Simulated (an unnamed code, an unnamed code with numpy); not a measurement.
# Th2TeN2: band edges against volume, part 4 of 4

How does the volume move the gap of Th2TeN2?

unnamed code; DFT PBEsol, scalar-relativistic, plane waves, PAW.

So far, gap on the ground-state mesh (eV): step 2 (run at the given cell) 1.57; step 3 (effective masses) 1.57; step 6 (effective masses, V/V0 1.05) 1.65; step 9 (curvature at the band edges, V/V0 1.025) 1.61; step 12 (effective masses, V/V0 0.975) 1.51.

## (13) Another volume, V/V0 0.95 (continued)

Relaxation path:

| step | energy less that of the first step (eV) | largest force component (eV/Å) | pressure (GPa) | volume (Å³) |
| --- | --- | --- | --- | --- |
| 1 | 0.0000 | 1.0647 | 4.83 | 103.60 |
| 2 | 0.2268 | 2.6919 | -3.09 | 103.60 |
| 3 | -0.0384 | 0.0896 | 2.03 | 103.60 |
| 4 | -0.0392 | 0.0057 | 2.32 | 103.60 |
| 5 | -0.0392 | 0.0003 | 2.33 | 103.60 |
| 6* | -0.0393 | 0.0003 | 2.33 | 103.60 |

Relaxation steps marked * repeat the geometry before them on a plane-wave basis chosen anew for their cell, so energy and pressure can jump there. Relaxation step 2 was tried and not accepted.

The run keeps the 16 symmetry operations that it works with, so distortions that break them were not tested.

| conventional cell, symmetrised | before | after | change |
| --- | --- | --- | --- |
| a (Å) | 4.024 | 4.035 | +0.3 % |
| b (Å) | 4.024 | 4.035 | +0.3 % |
| c (Å) | 12.793 | 12.725 | -0.5 % |
| volume (Å³/atom) | 20.72 | 20.72 | -0.0 % |

The atoms that moved most (Å, as changes of fractional coordinates times the final cell):

| atom | dx | dy | dz | length |
| --- | --- | --- | --- | --- |
| Th2 | 0.000 | 0.000 | -0.035 | 0.035 |
| Th1 | 0.000 | 0.000 | 0.035 | 0.035 |

The relaxed structure:

```xyz
5
Lattice="-2.0177 2.0177 6.3623 2.0177 -2.0177 6.3623 2.0177 2.0177 -6.3623" Properties=species:S:1:pos:R:3 pbc="T T T"
Th    0.0000    0.0000    4.3212
Th    0.0000    0.0000    8.4035
Te    0.0000    0.0000    0.0000
N     2.0177    0.0000    3.1812
N     0.0000    2.0177    3.1812
```

The relaxation ends with a largest force component of 3.2e-4 eV/Å.

## (14) Band mesh and path, V/V0 0.95

Input file input.yaml:

```yaml
crystal:
  lattice:
    - [-2.0176773256, 2.0176773256, 6.3623191994]
    - [2.0176773256, -2.0176773256, 6.3623191994]
    - [2.0176773256, 2.0176773256, -6.3623191994]
  atoms:
    - { symbol: Th, position: [0.3395903079, 0.3395903079, 0.0] }
    - { symbol: Th, position: [0.6604096921, 0.6604096921, 0.0] }
    - { symbol: Te, position: [0.0, 0.0, 0.0] }
    - { symbol: "N", position: [0.25, 0.75, 0.5] }
    - { symbol: "N", position: [0.75, 0.25, 0.5] }
kpoints:
  mp_grid: { grid: [10, 10, 10] }
  band_path:
    path:
      - [[0.0, 0.0, 0.0], [0.0, 0.0, 0.5], [0.25, 0.25, 0.25], [0.0, 0.5, 0.0], [0.0, 0.0, 0.0], [0.5, 0.5, -0.5], [0.27514274, 0.72485726, -0.27514274]]
      - [[-0.27514274, 0.27514274, 0.27514274], [0.0, 0.0, 0.0]]
      - [[0.0, 0.0, 0.5], [-0.05028547, 0.05028547, 0.5]]
      - [[0.5, 0.5, -0.05028547], [0.5, 0.5, -0.5]]
    npoints: 8
hamiltonian:
  xc: pbesol
scf:
  occupations: { method: gaussian, width: 0.01 }
  n_extra_bands: 11
output:
  eigenvalues: true
  boltztrap: { nscf_kmesh: [12, 12, 12] }
checkpoint:
  read: start.run
  write: ck
  compress: false
  write_wavefunctions: false
  write_every: 100000
```

Started as:

```sh
> dft run input.yaml --threads 4 --pin off --max-ram 9216MiB --backend cpu --events-out ev --progress --plain --runs-dir out
```

Numbers of over 12 decimals in the logs are rounded to 6 here.

Log:

```text
[...]
Crystal: 5 atoms, lattice volume = 103.605 Å³
Basis set: ecut = 420 eV, 2009 PW (Γ), FFT grids on a1−a2, a2, a1+a3
Bands: 36, of which v1, the nominal top of the filled ones, is band 25 counted from 1 (24 counted from 0)
Symmetry: 16 space group operations
[...]
k-points: 102 of 1000
[...]
--- Band table (eV; the first three rows and the last of 102) ---
  k-point 0: bands = [... 21 lower, 10.9747, 12.3452, 13.0486, 13.0486, 14.5012, 15.4018, 15.6638, 15.8734, ... 7 higher]
  k-point 1: bands = [... 21 lower, 11.0681, 12.2954, 12.2967, 12.7104, 14.7798, 15.7433, 15.8834, 16.0774, ... 7 higher]
  k-point 2: bands = [... 21 lower, 11.0263, 11.1967, 11.9849, 12.4245, 15.0486, 15.7906, 15.9391, 16.0699, ... 7 higher]
  k-point 101: bands = [... 21 lower, 11.5581, 11.5581, 12.5537, 12.5537, 14.5567, 14.6695, 15.8741, 16.3585, ... 7 higher]
[key lines of the parts left out:]
SCF converged after 2 iterations
Free energy (F): -33780.065303 eV
Fermi energy:    13.774954 eV
```

The job ended after 14 s (4 threads of Arm Neoverse V2, shared host; peak memory 0.6 GiB).

## (15) Effective masses, V/V0 0.95

input.yaml, the sections that differ from step 14:

```yaml
kpoints:
  mp_grid: { grid: [10, 10, 10] }
output:
  eigenvalues: true
  eigenstates:
    kpoints:
      - [0.0, 0.0, 0.0]
      - [-0.002568987, 0.002568987, 0.002568987]
      - [0.002568987, -0.002568987, 0.002568987]
      - [0.008100756, 0.008100756, -0.008100756]
      - [0.0, 0.0, 0.003633096]
      - [-0.003633096, 0.003633096, 0.0]
      - [0.003911552, 0.007544648, -0.003911552]
      - [-0.007544648, -0.003911552, 0.007544648]
      [... 257 more points cut here ...]
# crystal, hamiltonian, scf, checkpoint: as in step 14
```

Log:

```text
[...]
Crystal: 5 atoms, lattice volume = 103.605 Å³
Basis set: ecut = 420 eV, 2009 PW (Γ), FFT grids on a1−a2, a2, a1+a3
Bands: 36, of which v1, the nominal top of the filled ones, is band 25 counted from 1 (24 counted from 0)
Symmetry: 16 space group operations
[...]
k-points: 102 of 1000
[...]
--- Band table (eV; the first three rows and the last of 102) ---
  k-point 0: bands = [... 21 lower, 10.9747, 12.3452, 13.0486, 13.0486, 14.5012, 15.4018, 15.6638, 15.8734, ... 7 higher]
  k-point 1: bands = [... 21 lower, 11.0681, 12.2954, 12.2967, 12.7104, 14.7798, 15.7433, 15.8834, 16.0774, ... 7 higher]
  k-point 2: bands = [... 21 lower, 11.0263, 11.1967, 11.9849, 12.4245, 15.0486, 15.7906, 15.9391, 16.0699, ... 7 higher]
  k-point 101: bands = [... 21 lower, 11.5581, 11.5581, 12.5537, 12.5537, 14.5567, 14.6695, 15.8741, 16.3585, ... 7 higher]
[key lines of the parts left out:]
SCF converged after 2 iterations
Free energy (F): -33780.065303 eV
Fermi energy:    13.774954 eV
```

Run time: 18 s. Hardware: 4 threads; peak memory 0.72 GiB; 70 s of CPU time.

At V/V0 = 0.95 the gap is 1.45 eV, from Γ to Γ, against 1.51 eV (Γ to Γ) at 0.975.

## (16) The series

This step: DFT PBEsol, scalar-relativistic, plane waves, PAW (unnamed code with numpy post-processing).

Series, by row:

| V/V0 | pressure (GPa) | gap (eV) | VBM | CBM | electron conductivity mass (m_e) | hole conductivity mass (m_e) |
| --- | --- | --- | --- | --- | --- | --- |
| 1.05 | -5.19 | 1.647 | Γ | Γ | 0.519 | 0.526 |
| 1.025 | -3.67 | 1.609 | Γ | Γ | 0.501 | 0.543 |
| 1 | -2.11 | 1.57 | Γ | Γ | 0.487 | 0.558 |
| 0.975 | 0.06 | 1.51 | Γ | Γ | 0.478 | 0.562 |
| 0.95 | 2.33 | 1.453 | Γ | Γ | 0.471 | 0.562 |

Table of gap by pressure:

| pressure (GPa) | gap (eV) |
| --- | --- |
| -5.19 | 1.65 |
| -3.67 | 1.61 |
| -2.11 | 1.57 |
| 0.06 | 1.51 |
| 2.33 | 1.45 |

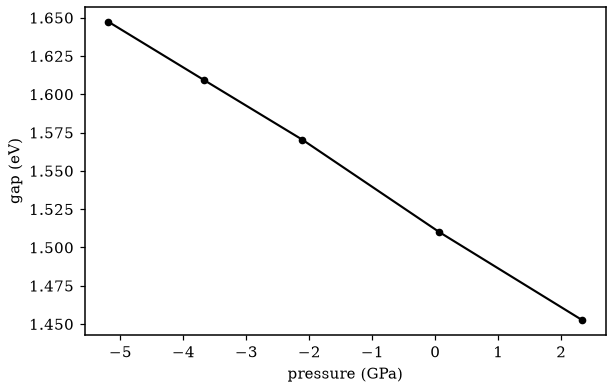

Gap, plotted against pressure.

## (17) Outcome

```json
{
 "V/V0, first and last": "1.05 and 0.95",
 "pressure (GPa), first and last": "-5.19 and 2.33",
 "gap (eV), first and last": "1.647 and 1.453",
 "electron conductivity mass (m_e), first and last": "0.519 and 0.471",
 "hole conductivity mass (m_e), first and last": "0.526 and 0.562"
}
```

In words: A parabola through the 4 points from -3.7 to 2.3 GPa with the conduction minimum at Γ gives a gap of 1.51 eV and a slope of -26 meV/GPa at zero pressure. The gap narrows with pressure over the whole range. A real crystal may change phase within this range. Semilocal functionals usually give gaps that are too small, and light masses that are too light along with them. Spin–orbit coupling is left out, which can shift and split bands of the heavier elements. Heavy hole masses rest on level differences of a few meV, which the changing plane-wave count disturbs at this cutoff; they can be off by a quarter.

[Launcher and loader lines and one remark on files are left out of these logs.]

[Logs are printed without paths, hosts, clocks, repeated set-up lines and the standing remarks that a program may print on its own settings, such as how far it seeks lower states.]

[Hosts, paths, dates, database ids (printed as entryN), source tags and the programs' standing remarks are cut or masked in the printed files.]
